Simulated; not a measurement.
# Run report: GaN, geometry relaxation (part 1 of 3)

The run: geometry relaxation of GaN (P1, 36 atoms in the cell). Method and program: DFT PBE, scalar-relativistic, plane waves, PAW, no spin polarisation.

The structure derives from a Materials Project entry. It belongs to a series of runs on one base structure; here: the perfect supercell shaken and relaxed. Figures and captions count atoms from 1; the log counts them from 0 in places.

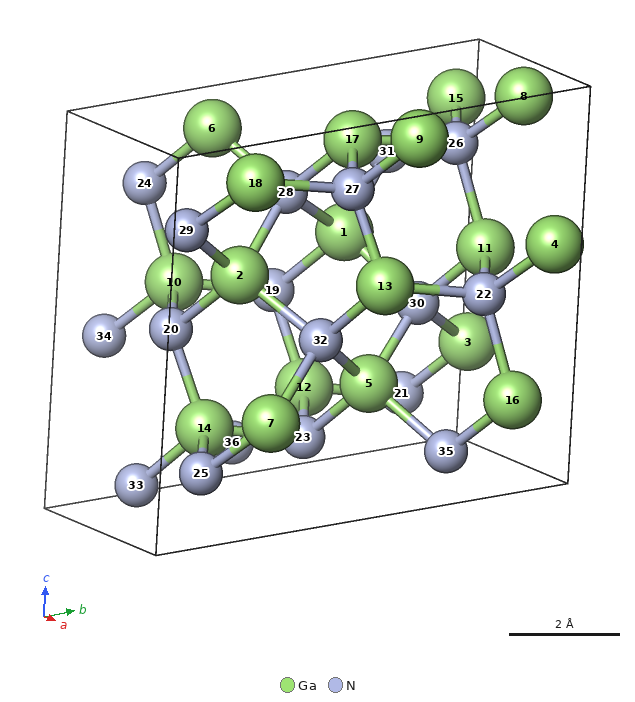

**Figure 1.** The structure as given in the input (ball-and-stick view of the cell of the calculation, set on other vectors, seen slightly off an axis; atoms are numbered from 1 in the order of the input).

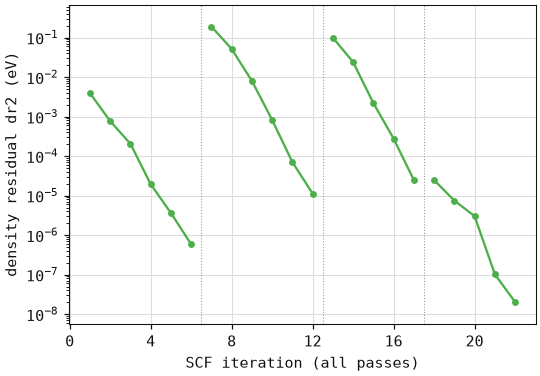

**Figure 2.** Convergence of the self-consistent field: density residual dr2 against the SCF iteration. The dotted lines part the SCF passes of the relaxation: geometry steps, rejected trials and re-solves on a re-selected basis. The passes take 6, 6, 5 and 5 iterations.

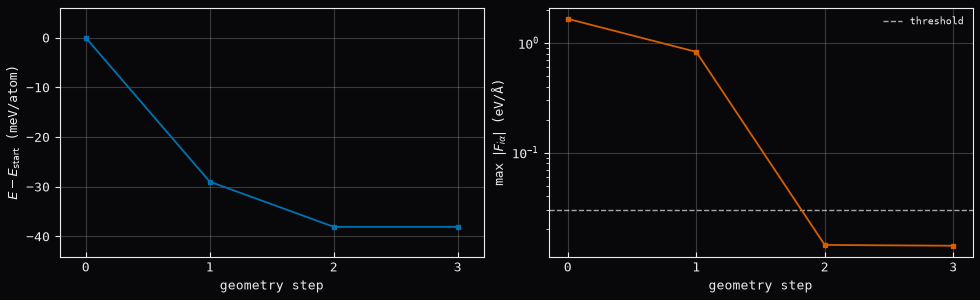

**Figure 3.** Progress of the relaxation, step by step (the first geometry is step 0 here and step 1 in the log).

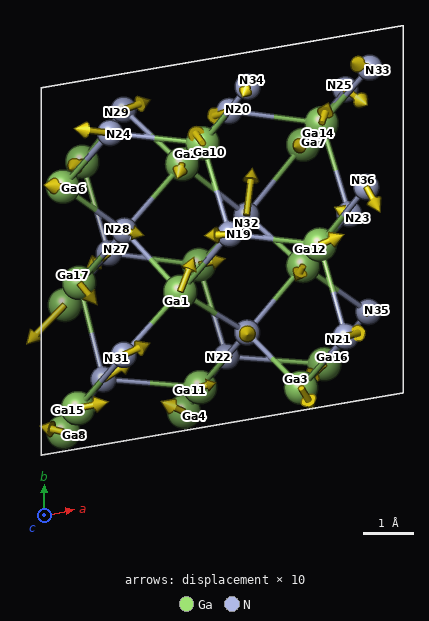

**Figure 4.** The starting structure with the displacements as yellow arrows, magnified 10 times (ball-and-stick view of the cell of the calculation, along the c axis). After 3 geometry steps the energy has fallen by 38.1 meV per atom. The largest force component goes from 1.7 to 0.014 eV/Å. The largest move is that of Ga9, 0.12 Å. Largest moves by element: Ga 0.12 Å, N 0.11 Å. The lattice vectors keep their values. Among the contacts that change: Ga3–N33 2.108 → 1.967 Å, Ga14–N25 2.090 → 1.967 Å, Ga9–N35 2.071 → 1.967 Å, Ga8–N26 1.878 → 1.974 Å. Among the angles that change: Ga8–N33–Ga14 115.7° → 109.2°, Ga7–N25–Ga16 115.3° → 109.2°, Ga1–N30–Ga3 103.7° → 109.8°. The space group (tolerance 0.01 Å) goes from P1 (No. 1) to P6_3mc (No. 186). (Atoms are counted from 1 in the order of the input.)

The input that produced these results follows, with the program's output.

### Input
```yaml
crystal:
  lattice:
    - [4.8275357019, 2.787179037, 5.2431089459]
    - [-4.8275357019, 2.787179037, 5.2431089459]
    - [1.0e-10, -5.574358074, 5.2431089459]
  atoms:
    - { symbol: Ga, position: [0.3839075247, 0.3797092881, 0.7271879316] }
    - { symbol: Ga, position: [0.3892541395, 0.725965259, 0.3845941624] }
    - { symbol: Ga, position: [0.717681352, 0.0618038506, 0.7283014775] }
    - { symbol: Ga, position: [0.3945005647, 0.0513283499, 0.0516779158] }
    - { symbol: Ga, position: [0.7232960303, 0.3927033442, 0.3912760354] }
    - { symbol: Ga, position: [0.0599252962, 0.7205992393, 0.7169496016] }
    - { symbol: Ga, position: [0.7237851862, 0.7223346485, 0.0502683497] }
    - { symbol: Ga, position: [0.0613723493, 0.0525754631, 0.3917966928] }
    - { symbol: Ga, position: [0.0652956541, 0.3978530196, 0.0494006863] }
    - { symbol: Ga, position: [0.4461890638, 0.7731886899, 0.7885371472] }
    - { symbol: Ga, position: [0.4388459132, 0.1104801233, 0.4459573795] }
    - { symbol: Ga, position: [0.7697169977, 0.442593332, 0.7775347578] }
    - { symbol: Ga, position: [0.4356273874, 0.4438403437, 0.1136290513] }
    - { symbol: Ga, position: [0.7747155931, 0.7721810689, 0.4513943775] }
    - { symbol: Ga, position: [0.1013115524, 0.1106146487, 0.7773070831] }
    - { symbol: Ga, position: [0.7823509613, 0.1151600773, 0.1146675994] }
    - { symbol: Ga, position: [0.10476685, 0.4513841592, 0.4450168653] }
    - { symbol: Ga, position: [0.1134742352, 0.7791419927, 0.1022549168] }
    - { symbol: "N", position: [0.5206833372, 0.5134723661, 0.8498790979] }
    - { symbol: "N", position: [0.5195612595, 0.8485022814, 0.5227482204] }
    - { symbol: "N", position: [0.8409646824, 0.1803570479, 0.857392362] }
    - { symbol: "N", position: [0.51170148, 0.1811930209, 0.1823484265] }
    - { symbol: "N", position: [0.8511802875, 0.5115018271, 0.5137565002] }
    - { symbol: "N", position: [0.1901703989, 0.8446031488, 0.8405870024] }
    - { symbol: "N", position: [0.8404784188, 0.853028419, 0.1715793304] }
    - { symbol: "N", position: [0.1717443211, 0.1769908687, 0.5148234142] }
    - { symbol: "N", position: [0.1865977163, 0.5178862916, 0.1818685266] }
    - { symbol: "N", position: [0.2298723893, 0.5721778872, 0.5705458667] }
    - { symbol: "N", position: [0.2280071505, 0.9017087745, 0.243634962] }
    - { symbol: "N", position: [0.5688451097, 0.2371504822, 0.5613355746] }
    - { symbol: "N", position: [0.2280543945, 0.2345180473, 0.9091580592] }
    - { symbol: "N", position: [0.5673199134, 0.5570605592, 0.245696939] }
    - { symbol: "N", position: [0.9074178277, 0.9007653248, 0.5597885417] }
    - { symbol: "N", position: [0.5704144146, 0.9058702302, 0.8997938117] }
    - { symbol: "N", position: [0.9039075055, 0.2366357163, 0.2373385193] }
    - { symbol: "N", position: [0.8983142701, 0.5776164683, 0.8996056017] }
basis:
  ecutwfc: 420
  xc_grid: 2
kpoints:
  mp_grid: { grid: [2, 2, 2], shift: [0.5, 0.5, 0.5] }
hamiltonian:
  xc: pbe
scf:
  occupations: { method: gaussian, width: 0.02 }
output:
  forces: true
  stress: false
  eigenvalues: true
relax:
  adjacent_minimum: "off"
  f_tol: 0.03
  max_steps: 25
```

Launched with:
```bash
dft run input.yaml --threads 8 --pin off --max-ram 16384MiB --backend cpu --events-out ev --progress --plain --runs-dir out
```

### What the program printed
```
Engine: dft, aarch64-unknown-linux-gnu
Pseudopotentials: kind: paw
Pseudopotential: Ga, paw, valence charge 13, recommended cutoff 420 eV (normal), Ga.paw
Pseudopotential: N, paw, valence charge 5, recommended cutoff 420 eV (normal), N.paw
Functional definition: PBE
  parameter kappa = 0.804
  parameter beta = 0.06672455060314922
  exchange = pbe_x(kappa = kappa, mu = beta*pi^2/3)
  correlation = pbe_c(beta = beta)
Crystal: 36 atoms, lattice volume = 423.283 Å³
Basis set: ecut = 420 eV, 8267 PW (Γ), exchange–correlation on 108×108×108 points (8 copies of the dense FFT grid, shifted against one another)
Bands: 198, of which v1, the nominal top of the filled ones, is band 162 counted from 1 (161 counted from 0)
Symmetry: 1 space group operations
Space group: P1 (ITA 1), of the structure as read, at distance tolerance 7.5e-5 Å
k-points: 4 of 8 (time reversal used)
Non-local potential: Ga, projectors of the file, l = 0: 2, l = 1: 2, l = 2: 3, l = 3: 1
Non-local potential: N, projectors of the file, l = 0: 2, l = 1: 2, l = 2: 1
PAW form: soft (Blöchl's): semilocal exchange-correlation on the pseudo side does not see the compensation charge
PAW one-centre angular grid: Ga, 590 points (default); XC on 64 Gauss nodes
PAW one-centre angular grid: N, 110 points (default); XC on 64 Gauss nodes
Initial density: superposition of atomic densities (neutral atoms: chi_scale 0, normalization atom), corrected by the library's trained network
Initial wavefunctions: pseudopotential atomic-orbital guess
Functional: x = pbe(κ = 0.804, μ = 0.2195149727645171), c = pbe(β = 0.06672455060314922)
SCF iter   1: F=—  HF=-75021.147053 eV  |F-HF|=—  |Δ(HF+E_count)|=         —  Δρ=9.94e-4  dr2=3.95e-3  ethr=1.77e-3  ⟨swp⟩=6.0  Hψ=2873  notcnv=0
preconditioner: auto → Resta (q_TF=auto, 2.609 Å⁻¹)  ε∞=4.9  [insulator: Δε(μ)=2.918 eV  Ē_g=16.348 eV  σ=0.020 eV  W_gap=1.00  n_scr=130 (ndim 8)  ℏωp=32.5 eV  f_vac=0.010  D(μ)=0.00/eV (n_scr^D=0)  ε∞_Penn≈4.9]
SCF iter   2: F=—  HF=-75021.148618 eV  |F-HF|=—  |Δ(HF+E_count)|=   1.57e-3  Δρ=5.10e-4  dr2=7.71e-4  ethr=1.22e-6  ⟨swp⟩=2.0  Hψ=1564  notcnv=0  defer=103
SCF iter   3: F=—  HF=-75021.149605 eV  |F-HF|=—  |Δ(HF+E_count)|=   9.86e-4  Δρ=2.28e-4  dr2=2.06e-4  ethr=2.38e-7  ⟨swp⟩=2.0  Hψ=1247  notcnv=0  defer=103
SCF iter   4: F=—  HF=-75021.149838 eV  |F-HF|=—  |Δ(HF+E_count)|=   2.34e-4  Δρ=6.48e-5  dr2=1.96e-5  ethr=6.37e-8  ⟨swp⟩=2.0  Hψ=1323  notcnv=0  defer=103
iter 5 did not close the SCF: its close was put off for the readings that it lacked (scf_convergence_deferred on its scf_iter line)
SCF iter   5: F=-75021.149857 eV  HF=-75021.149856 eV  |F-HF|=1.21e-6  |Δ(HF+E_count)|=   1.75e-5  Δρ=3.22e-5  dr2=3.64e-6  ethr=6.06e-9  ⟨swp⟩=2.0  Hψ=1323  notcnv=0  defer=103
SCF iter   6: F=-75021.149858 eV  HF=-75021.149858 eV  |F-HF|=2.04e-9  |Δ(HF+E_count)|=   2.17e-6  Δρ=1.16e-5  dr2=5.89e-7  ethr=1.12e-9  ⟨swp⟩=6.5  Hψ=3037  notcnv=0
SCF 1 converged in 6 iterations: F = -75021.149858 eV  dr2 = 5.89e-7
  greatest PAW one-centre occupation: 0.995 electrons in one spin orbital (limit 2), on the Ga atom at site 7 (counted from 0), in its partial waves of l = 2
relax step   1: F+E_penalty+E_count = -75021.14985807 eV  Δ(F+E_penalty+E_count) = +0.000e0 eV  max|allowed force component| = 1.663e0 eV/Å  Δτ_max = 0.0000 Å  (6 SCF iters, dr2 threshold 2.25e-5 eV, accepted)
Initial density: handed on by an earlier stage of this run
Initial wavefunctions: those handed on with the density
iter 1 solved again at ethr=5.83e-5 eV; its pass at ethr=3.10e-3 eV (dr2=1.89e-1 eV) is discarded
SCF iter   1: F=—  HF=-75022.242907 eV  |F-HF|=—  |Δ(HF+E_count)|=         —  Δρ=1.03e-2  dr2=1.91e-1  ethr=5.83e-5  ⟨swp⟩=2.0  Hψ=2323  notcnv=0  defer=121
preconditioner: auto → Resta (q_TF=auto, 2.609 Å⁻¹)  ε∞=4.9  [insulator: Δε(μ)=3.033 eV  Ē_g=16.389 eV  σ=0.020 eV  W_gap=1.00  n_scr=130 (ndim 8)  ℏωp=32.5 eV  f_vac=0.011  D(μ)=0.00/eV (n_scr^D=0)  ε∞_Penn≈4.9]
SCF iter   2: F=—  HF=-75022.203352 eV  |F-HF|=—  |Δ(HF+E_count)|=   3.96e-2  Δρ=5.13e-3  dr2=5.19e-2  ethr=5.83e-5  ⟨swp⟩=3.0  Hψ=1283  notcnv=0  defer=121
SCF iter   3: F=—  HF=-75022.194527 eV  |F-HF|=—  |Δ(HF+E_count)|=   8.82e-3  Δρ=1.40e-3  dr2=8.04e-3  ethr=1.60e-5  ⟨swp⟩=2.0  Hψ=1270  notcnv=0  defer=121
SCF iter   4: F=—  HF=-75022.193091 eV  |F-HF|=—  |Δ(HF+E_count)|=   1.44e-3  Δρ=3.83e-4  dr2=8.29e-4  ethr=2.48e-6  ⟨swp⟩=2.8  Hψ=1411  notcnv=0  defer=121
SCF iter   5: F=—  HF=-75022.193035 eV  |F-HF|=—  |Δ(HF+E_count)|=   5.61e-5  Δρ=1.19e-4  dr2=7.07e-5  ethr=3.09e-8  ⟨swp⟩=10.0  Hψ=3825  notcnv=0
SCF iter   6: F=-75022.193020 eV  HF=-75022.193022 eV  |F-HF|=2.27e-6  |Δ(HF+E_count)|=   1.32e-5  Δρ=5.18e-5  dr2=1.13e-5  ethr=2.18e-8  ⟨swp⟩=6.2  Hψ=3088  notcnv=0
SCF 2 converged in 6 iterations: F = -75022.193020 eV  dr2 = 1.13e-5
relax step   2: F+E_penalty+E_count = -75022.19301978 eV  Δ(F+E_penalty+E_count) = -1.043e0 eV  max|allowed force component| = 8.309e-1 eV/Å  Δτ_max = 0.0900 Å  (6 SCF iters, dr2 threshold 1.00e-4 eV, accepted)
SCF iter   1: F=—  HF=-75022.547987 eV  |F-HF|=—  |Δ(HF+E_count)|=         —  Δρ=6.86e-3  dr2=1.00e-1  ethr=2.31e-4  ⟨swp⟩=4.0  Hψ=1778  notcnv=0  defer=121
preconditioner: auto → Resta (q_TF=auto, 2.609 Å⁻¹)  ε∞=4.9  [insulator: Δε(μ)=3.084 eV  Ē_g=16.402 eV  σ=0.020 eV  W_gap=1.00  n_scr=130 (ndim 8)  ℏωp=32.5 eV  f_vac=0.011  D(μ)=0.00/eV (n_scr^D=0)  ε∞_Penn≈4.9]
SCF iter   2: F=—  HF=-75022.524340 eV  |F-HF|=—  |Δ(HF+E_count)|=   2.36e-2  Δρ=3.30e-3  dr2=2.41e-2  ethr=3.09e-5  ⟨swp⟩=3.0  Hψ=1511  notcnv=0  defer=121
SCF iter   3: F=—  HF=-75022.520243 eV  |F-HF|=—  |Δ(HF+E_count)|=   4.10e-3  Δρ=7.48e-4  dr2=2.20e-3  ethr=7.44e-6  ⟨swp⟩=2.2  Hψ=1313  notcnv=0  defer=121
SCF iter   4: F=—  HF=-75022.520019 eV  |F-HF|=—  |Δ(HF+E_count)|=   2.24e-4  Δρ=2.51e-4  dr2=2.79e-4  ethr=6.78e-7  ⟨swp⟩=2.0  Hψ=1318  notcnv=0  defer=121
SCF iter   5: F=-75022.520033 eV  HF=-75022.520047 eV  |F-HF|=1.42e-5  |Δ(HF+E_count)|=   2.86e-5  Δρ=6.93e-5  dr2=2.48e-5  ethr=1.33e-8  ⟨swp⟩=9.8  Hψ=3987  notcnv=0
SCF 3 converged in 5 iterations: F = -75022.520033 eV  dr2 = 2.48e-5
  greatest PAW one-centre occupation: 0.995 electrons in one spin orbital (limit 2), on the Ga atom at site 0 (counted from 0), in its partial waves of l = 2
relax step   3: F+E_penalty+E_count = -75022.52003312 eV  Δ(F+E_penalty+E_count) = -3.270e-1 eV  max|allowed force component| = 1.439e-2 eV/Å  Δτ_max = 0.0462 Å  (5 SCF iters, dr2 threshold 4.32e-5 eV, accepted)
iter 1 solved again at ethr=7.64e-9 eV; its pass at ethr=3.10e-3 eV (dr2=2.48e-5 eV) is discarded
SCF iter   1: F=—  HF=-75022.520255 eV  |F-HF|=—  |Δ(HF+E_count)|=         —  Δρ=6.93e-5  dr2=2.48e-5  ethr=7.64e-9  ⟨swp⟩=1.0  Hψ=1856  notcnv=0
preconditioner: auto → Resta (q_TF=auto, 2.609 Å⁻¹)  ε∞=4.9  [insulator: Δε(μ)=3.084 eV  Ē_g=16.384 eV  σ=0.020 eV  W_gap=1.00  n_scr=130 (ndim 8)  ℏωp=32.5 eV  f_vac=0.011  D(μ)=0.00/eV (n_scr^D=0)  ε∞_Penn≈4.9]
SCF iter   2: F=—  HF=-75022.520045 eV  |F-HF|=—  |Δ(HF+E_count)|=   2.11e-4  Δρ=3.68e-5  dr2=7.52e-6  ethr=7.64e-9  ⟨swp⟩=2.0  Hψ=1258  notcnv=0
SCF iter   3: F=—  HF=-75022.520045 eV  |F-HF|=—  |Δ(HF+E_count)|=   9.09e-7  Δρ=2.25e-5  dr2=3.03e-6  ethr=2.32e-9  ⟨swp⟩=2.0  Hψ=1252  notcnv=0
SCF iter   4: F=—  HF=-75022.520046 eV  |F-HF|=—  |Δ(HF+E_count)|=   9.03e-7  Δρ=4.87e-6  dr2=1.03e-7  ethr=9.36e-10  ⟨swp⟩=2.0  Hψ=1319  notcnv=0
SCF iter   5: F=-75022.520046 eV  HF=-75022.520046 eV  |F-HF|=2.92e-9  |Δ(HF+E_count)|=   3.00e-9  Δρ=2.12e-6  dr2=2.03e-8  ethr=3.09e-11  ⟨swp⟩=6.0  Hψ=3014  notcnv=0
SCF 4 converged in 5 iterations: F = -75022.520046 eV  dr2 = 2.03e-8
  greatest PAW one-centre occupation: 0.995 electrons in one spin orbital (limit 2), on the Ga atom at site 5 (counted from 0), in its partial waves of l = 2
relax step   4: F+E_penalty+E_count = -75022.52004633 eV  Δ(F+E_penalty+E_count) = -1.320e-5 eV  max|allowed force component| = 1.415e-2 eV/Å  Δτ_max = 0.0000 Å  (5 SCF iters, accepted)
SCF converged after 5 iterations
Free energy (F): -75022.520046 eV
Harris-Foulkes:  -75022.520046 eV  (|F-HF|=2.92e-9)
Internal energy: -75022.520046 eV  (E = F + TS)
E sigma→0 (E₀):  -75022.520046 eV
Fermi energy:    10.654454 eV
```

Run time: the PBE relaxation behind this (36 atoms in its input) took 47 s of wall time on 8 threads of Arm Neoverse V1, with a peak memory of 1.8 GiB. The host was shared, and the program was a development build.
